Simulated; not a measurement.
# BaTiO₃: electron bands

BaTiO₃ (space group P4mm, No. 99), a = 3.955 Å and c = 4.045 Å. The plot shows bands taken from an r²SCAN calculation by the program (a plane-wave cutoff of 600 eV and 6 × 6 × 6 k-points). Dots are the computed points. Zero is the top of the valence band.

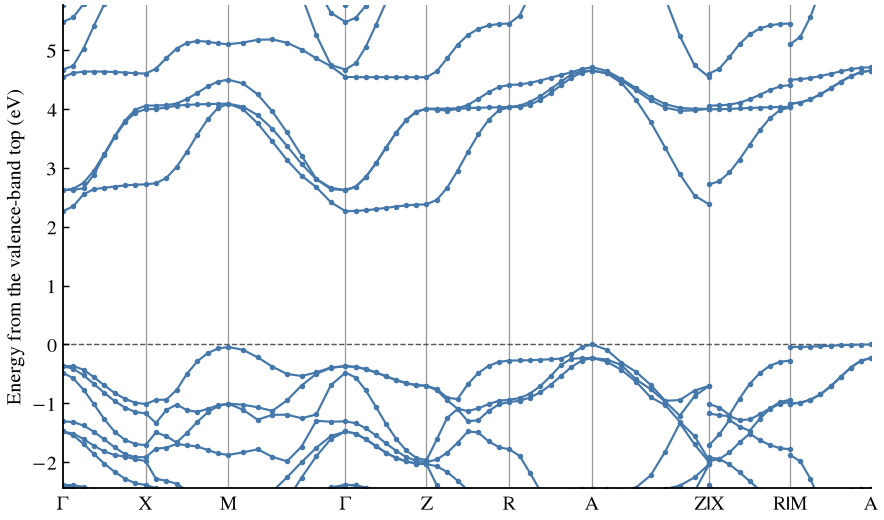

On the lines shown, the highest filled state is at A, the lowest empty one at Γ. That makes an indirect gap of 2.26 eV. Vertical transitions start at 2.63 eV, at Γ. Spin–orbit coupling isn't included.

Run time: 23 s on 4 threads of Arm Neoverse V2, shared host (SCF, dense-mesh levels and bands, from a saved state, r2SCAN, BaTiO3, 5 atoms, k-mesh 6×6×6, cutoff 600 eV, dense mesh 12×12×12). The earlier runs whose files it reads are not counted.
